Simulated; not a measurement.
**ZnCu: convergence and level of theory in optics**

Aim: to see which settings the spectrum of ZnCu depends on, and what each costs.

Method: DFT, PBE, plane-wave PAW, default files, scalar-relativistic, independent-particle optical response without local fields.

### 1. Starting point

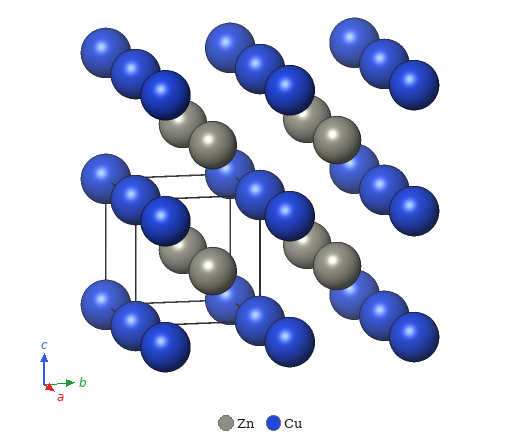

The starting structure, seen slightly off an axis (zinc grey, copper blue). 2×2×2 cells are drawn. Some periodic images of atoms are drawn too.

Structure file:

```cif
data_structure
_symmetry_space_group_name_H-M 'P 1'
_symmetry_Int_Tables_number 1
_cell_length_a 2.9450
_cell_length_b 2.9450
_cell_length_c 2.9450
_cell_angle_alpha 90.000
_cell_angle_beta 90.000
_cell_angle_gamma 90.000
_cell_volume 25.54
loop_
_atom_site_label
_atom_site_type_symbol
_atom_site_fract_x
_atom_site_fract_y
_atom_site_fract_z
_atom_site_occupancy
Zn1 Zn 0.50000 0.50000 0.50000 1
Cu2 Cu 0.00000 0.00000 0.00000 1
```

### 2. Spectrum

The spectrum is a sum over vertical transitions between filled and empty bands at the fixed density, so many empty bands are needed.

File input.yaml:

```yaml
crystal:
  lattice:
    - [2.945, 0.0, 0.0]
    - [0.0, 2.945, 0.0]
    - [0.0, 0.0, 2.945]
  atoms:
    - { symbol: Zn, position: [0.5, 0.5, 0.5] }
    - { symbol: Cu, position: [0.0, 0.0, 0.0] }
kpoints:
  mp_grid: { grid: [10, 10, 10] }
scf:
  occupations: { method: fermi_dirac, width: 0.05 }
hamiltonian:
  xc: pbe
  pseudopotentials: { kind: paw }
output:
  optics:
    e_range: [0, 20]
    de: 0.05
    sigma: 0.15
    drude_damping: 0.05
    nscf_kmesh: { grid: [12, 12, 12] }
    bands: { spectra_wanted_up_to: 20 }
```

Command:

```sh
> dft run input.yaml --threads 4 --pin off --max-ram 8192MiB --backend cpu --events-out ev --progress --plain --runs-dir out
```

Numbers of over 12 decimals in the logs are rounded to 6 here.

Log:

```text
[...]
Crystal: 2 atoms, lattice volume = 25.542 Å³
Basis set: ecut = 420 eV, 485 PW (Γ)
Bands: 20, of which v1, the nominal top of the filled ones, is band 16 counted from 1 (15 counted from 0)
[...]
Space group: Pm-3m (ITA 221), of the structure as read, at distance tolerance 2.9e-5 Å
k-points: 56 of 1000
[...]
preconditioner: auto → none  [insulator: Δε(μ)=0.153 eV  Ē_g=12.781 eV  σ=0.050 eV  W_gap=0.54  n_scr=6 (ndim 8)  ℏωp=35.2 eV  f_vac=0.000  D(μ)=0.61/eV (n_scr^D=0)  ε∞_Penn≈8.6]
[...]
SCF 1 converged in 8 iterations: F = -9944.378536 eV  dr2 = 9.47e-12
[...]
SCF converged after 8 iterations
Free energy (F): -9944.378536 eV
[...]
Fermi energy:    14.619663 eV
[...]
(head of the table of spectra)
# intraband_term = drude
# n_periodic_directions = 3
# eps1_interband_at_0(xx yy zz xy xz yz) = 24.350238 24.350238 24.350238 0.000000 -0.000000 -0.000000
# eps1_interband_at_0_completed(xx yy zz) = 24.496253 24.496253 24.496253
# k_sum = mesh_cells
# eps2_relative_error = 0.0011
# drude_weight_relative_error = 0.0014
# eps1_interband_at_0_relative_error = 0.0389
# f_sum_interband_n_eff(xx yy zz) = 8.109105 8.109105 8.109105
# f_sum_interband_n_eff_momentum_only(xx yy zz) = 5.425963 5.425963 5.425963
# fermi_ev = 14.518865
# fermi_mp_grid = 12 12 12
# fermi_mp_shift = 0 0 0
# occupation_method = fermi_dirac
# smearing_width_ev = 5e-2
# drude_damping_ev = 5e-2
# drude_plasma_energy_squared_ev2(xx yy zz xy xz yz) = 92.890611 92.890611 92.890611 -0.000000 0.000000 0.000000
# drude_plasma_energy_ev(xx yy zz) = 9.637978 9.637978 9.637978
# f_sum_intraband_n_eff(xx yy zz) = 1.720732 1.720732 1.720732
# f_sum_n_eff(xx yy zz) = 9.829836 9.829836 9.829836 of n_electrons = 31.000000
```

Elapsed: 19 s, on 4 threads of AMD EPYC 7R13 (Zen 3), shared host; peak memory 1.1 GiB.

Read-outs, printed or worked out from the files:

* main peak of the optical conductivity above 1 eV, first axis: 3.086 eV
* Drude plasma energy, first axis: 9.638 eV
* bands summed: 33
* spectra valid up to: 33.68 eV
* program's estimate of the k-sum error in Im epsilon: 0.11 %
* electrons in the f-sum: 9.830

Table of Im ε, any direction by photon energy; read off at these points:

```tsv
photon energy (eV)	Im ε, any direction
1.0	4.65
2.0	0.820
2.8	14.3
3.0	14.2
4.0	8.65
5.0	4.55
6.0	4.03
7.0	3.15
8.0	2.65
9.0	2.04
10.0	1.73
11.0	1.43
12.0	1.22
13.0	1.06
14.0	0.960
15.0	0.900
16.0	0.905
17.0	0.888
18.0	0.864
19.0	0.798
20.0	0.711
```

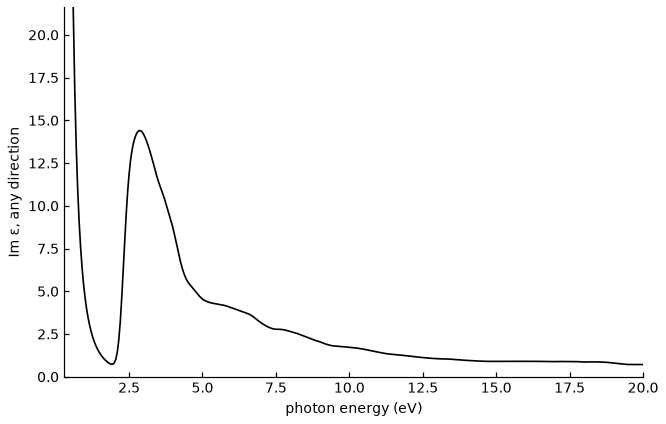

Im ε, any direction, plotted against photon energy.

### 3. Functional LDA

Another local or semilocal functional on the same cell shows how much of the result is the choice of functional.

This step: DFT, LDA, plane-wave PAW, default files, scalar-relativistic, independent-particle optical response without local fields.

input.yaml: that of step 2 with these lines changed.

```diff
@@ -13,3 +13,3 @@
 hamiltonian:
-  xc: pbe
+  xc: lda
   pseudopotentials: { kind: paw }
```

Log:

```text
[...]
Crystal: 2 atoms, lattice volume = 25.542 Å³
Basis set: ecut = 420 eV, 485 PW (Γ)
Bands: 20, of which v1, the nominal top of the filled ones, is band 16 counted from 1 (15 counted from 0)
[...]
k-points: 56 of 1000
[...]
SCF 1 converged in 8 iterations: F = -9802.123980 eV  dr2 = 1.66e-13
[...]
SCF converged after 8 iterations
Free energy (F): -9802.123980 eV
[...]
Fermi energy:    14.180215 eV
[...]
(head of the table of spectra)
# intraband_term = drude
# n_periodic_directions = 3
[...]
# eps1_interband_at_0_completed(xx yy zz) = 18.355187 18.355187 18.355187
# k_sum = mesh_cells
# eps2_relative_error = 0.0011
# drude_weight_relative_error = 0.0013
# eps1_interband_at_0_relative_error = 0.0821
# f_sum_interband_n_eff(xx yy zz) = 8.107083 8.107083 8.107083
# f_sum_interband_n_eff_momentum_only(xx yy zz) = 5.431980 5.431980 5.431980
# fermi_ev = 14.086472
# fermi_mp_grid = 12 12 12
# fermi_mp_shift = 0 0 0
# occupation_method = fermi_dirac
# smearing_width_ev = 5e-2
# drude_damping_ev = 5e-2
[...]
# drude_plasma_energy_ev(xx yy zz) = 9.688038 9.688038 9.688038
# f_sum_intraband_n_eff(xx yy zz) = 1.738653 1.738653 1.738653
# f_sum_n_eff(xx yy zz) = 9.845737 9.845737 9.845737 of n_electrons = 31.000000
```

It took 19 s on 4 threads; peak memory 1 GiB.

Read-outs, printed or worked out from the files:

```
main peak of the optical conductivity above 1 eV, first axis : 3.060 eV
Drude plasma energy, first axis                              : 9.688 eV
spectra valid up to                                          : 33.66 eV
electrons in the f-sum                                       : 9.846
```

The runs together. Im ε against photon energy; read off at these points:

```tsv
photon energy (eV)	base run	functional LDA
1.0	4.65	4.70
2.0	0.820	1.19
2.8	14.3	14.4
3.0	14.2	14.0
4.0	8.65	8.33
5.0	4.55	4.53
6.0	4.03	3.97
7.0	3.15	3.11
8.0	2.65	2.64
9.0	2.04	2.01
10.0	1.73	1.70
11.0	1.43	1.42
12.0	1.22	1.21
13.0	1.06	1.05
14.0	0.960	0.952
15.0	0.900	0.884
16.0	0.905	0.894
17.0	0.888	0.885
18.0	0.864	0.872
19.0	0.798	0.797
20.0	0.711	0.708
```

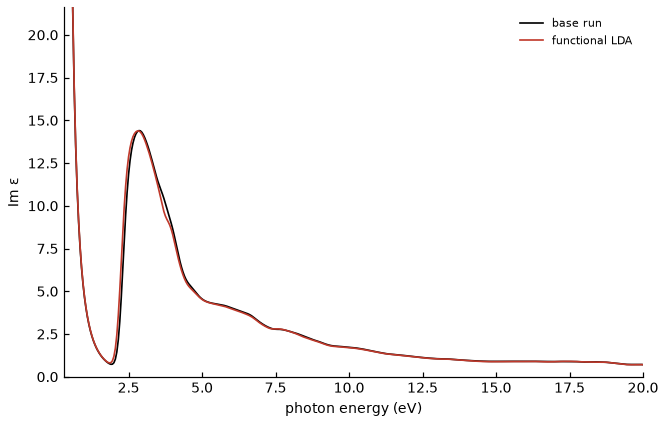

Im ε, plotted against photon energy.

The conductivity's main peak above 1 eV goes from 3.09 to 3.06 eV and the Drude plasma energy along the first axis goes from 9.64 to 9.69 eV, at about the same cost.

### 4. Functional r2SCAN

The geometry of step 2 again, with the functional and the cutoff changed.

One rung up from the GGA: a meta-GGA.

This step: DFT, r2SCAN, plane-wave PAW, default files, scalar-relativistic, independent-particle optical response without local fields.

input.yaml: that of step 3 with these lines changed.

```diff
@@ -13,3 +13,3 @@
 hamiltonian:
-  xc: lda
+  xc: r2scan
   pseudopotentials: { kind: paw }
```

Total energies of two functionals don't compare. The cutoff isn't typed and follows the default for these files.

Log:

```text
[...]
Crystal: 2 atoms, lattice volume = 25.542 Å³
Basis set: ecut = 500 eV, 619 PW (Γ), exchange–correlation on 96×96×96 points (64 copies of the dense FFT grid, shifted against one another)
Bands: 20, of which v1, the nominal top of the filled ones, is band 16 counted from 1 (15 counted from 0)
[...]
k-points: 56 of 1000
[...]
SCF 1 converged in 10 iterations: F = -9957.114806 eV  dr2 = 7.22e-14
[...]
SCF converged after 10 iterations
Free energy (F): -9957.114806 eV
[...]
Fermi energy:    14.444185 eV
[...]
(head of the table of spectra)
# intraband_term = drude
# n_periodic_directions = 3
[...]
# eps1_interband_at_0_completed(xx yy zz) = 27.846715 27.846715 27.846715
# k_sum = mesh_cells
# eps2_relative_error = 0.0016
# drude_weight_relative_error = 0.0021
# eps1_interband_at_0_relative_error = 0.0304
# f_sum_interband_n_eff(xx yy zz) = 8.403078 8.403078 8.403078
# f_sum_interband_n_eff_momentum_only(xx yy zz) = 5.167298 5.167298 5.167298
# fermi_ev = 14.326305
# fermi_mp_grid = 12 12 12
# fermi_mp_shift = 0 0 0
# occupation_method = fermi_dirac
# smearing_width_ev = 5e-2
# drude_damping_ev = 5e-2
[...]
# drude_plasma_energy_ev(xx yy zz) = 9.791376 9.791376 9.791376
# f_sum_intraband_n_eff(xx yy zz) = 1.775942 1.775942 1.775942
# f_sum_n_eff(xx yy zz) = 10.179019 10.179019 10.179019 of n_electrons = 31.000000
```

It took 21 s on 4 threads; peak memory 1.1 GiB.

Numbers from this step:

* main peak of the optical conductivity above 1 eV, first axis: 3.280 eV
* Drude plasma energy, first axis: 9.791 eV
* spectra valid up to: 35.20 eV
* program's estimate of the k-sum error in Im epsilon: 0.16 %
* electrons in the f-sum: 10.18

The runs together. Table of Im ε by photon energy; read off at these points:

```tsv
photon energy (eV)	base run	functional r2SCAN
1.0	4.65	4.80
2.0	0.820	0.617
2.8	14.3	12.5
3.0	14.2	13.7
4.0	8.65	10.2
5.0	4.55	4.77
6.0	4.03	3.96
7.0	3.15	3.40
8.0	2.65	2.52
9.0	2.04	2.23
10.0	1.73	1.71
11.0	1.43	1.54
12.0	1.22	1.24
13.0	1.06	1.09
14.0	0.960	0.984
15.0	0.900	0.892
16.0	0.905	0.876
17.0	0.888	0.852
18.0	0.864	0.832
19.0	0.798	0.806
20.0	0.711	0.739
```

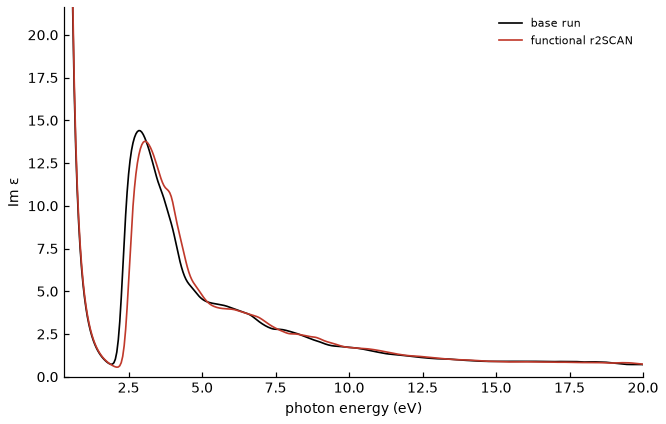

Im ε, plotted against photon energy.

The conductivity's main peak above 1 eV goes from 3.09 to 3.28 eV and the Drude plasma energy along the first axis goes from 9.64 to 9.79 eV, at about the same cost.

### 5. The ladder

Times are for 4 threads of AMD EPYC 7R13 (Zen 3), shared host. Results by setting:

```tsv
no.	run	main peak of the optical conductivity above 1 eV, first axis (eV)	Drude plasma energy, first axis (eV)	time	memory (GiB)
1	spectrum	3.086	9.638	19 s	1.1
2	functional LDA	3.060	9.688	19 s	1.0
3	functional r2SCAN	3.280	9.791	21 s	1.1
```

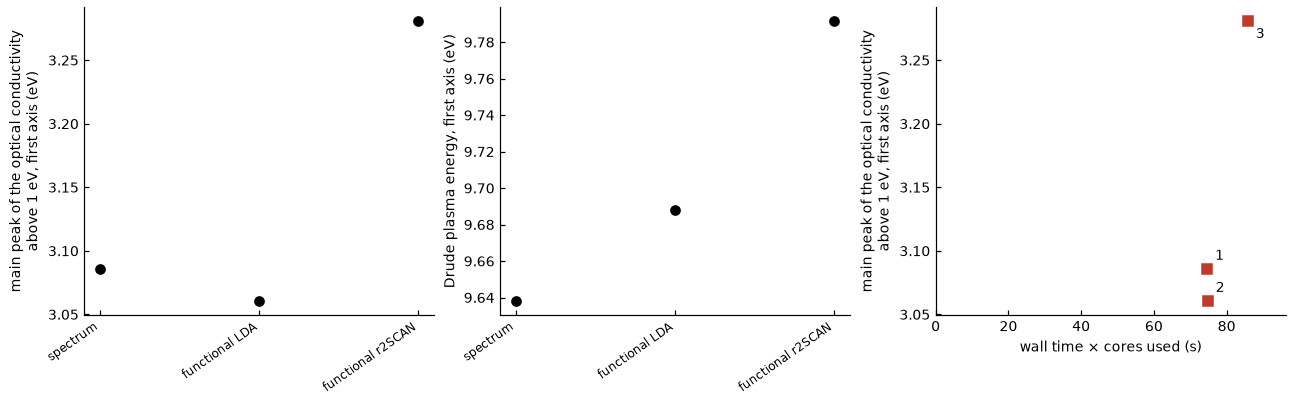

The series as plots; the last panel sets the first result against cost, with the runs numbered as in the table.

### 6. Outcome

* main peak of the optical conductivity above 1 eV, first axis: 3.09 eV
* Drude plasma energy, first axis: 9.64 eV

What this shows: The Drude plasma energy along the first axis moves most in “functional r2SCAN” (+2 %). It changes by under 1 % in “functional LDA”. Along x the bare Drude plasma energy is 9.6 eV; Re ε first rises through zero at 2.26 eV, far lower, because interband transitions screen the carriers. Im ε is 5.0 there, so the loss peak at that energy is weak. In the base run ε includes the program's bounded estimate of what the bands above those summed add. The carriers' damping of 0.05 eV is typed, not computed; at 0.8 eV the carriers give 100 % of Im ε along the first axis; the rest comes from the sum over bands, which at low energy also holds close bands and the noise of the mesh. The Fermi-Dirac width of 0.05 eV acts as an electron temperature of 580 K in the carriers' term.

[Logs are printed without paths, hosts, clocks, repeated set-up lines and the standing remarks that a program may print on its own settings, such as how far it seeks lower states.]

[Hosts, paths, dates, database ids (printed as entryN), source tags and the programs' standing remarks are cut or masked in the printed files.]
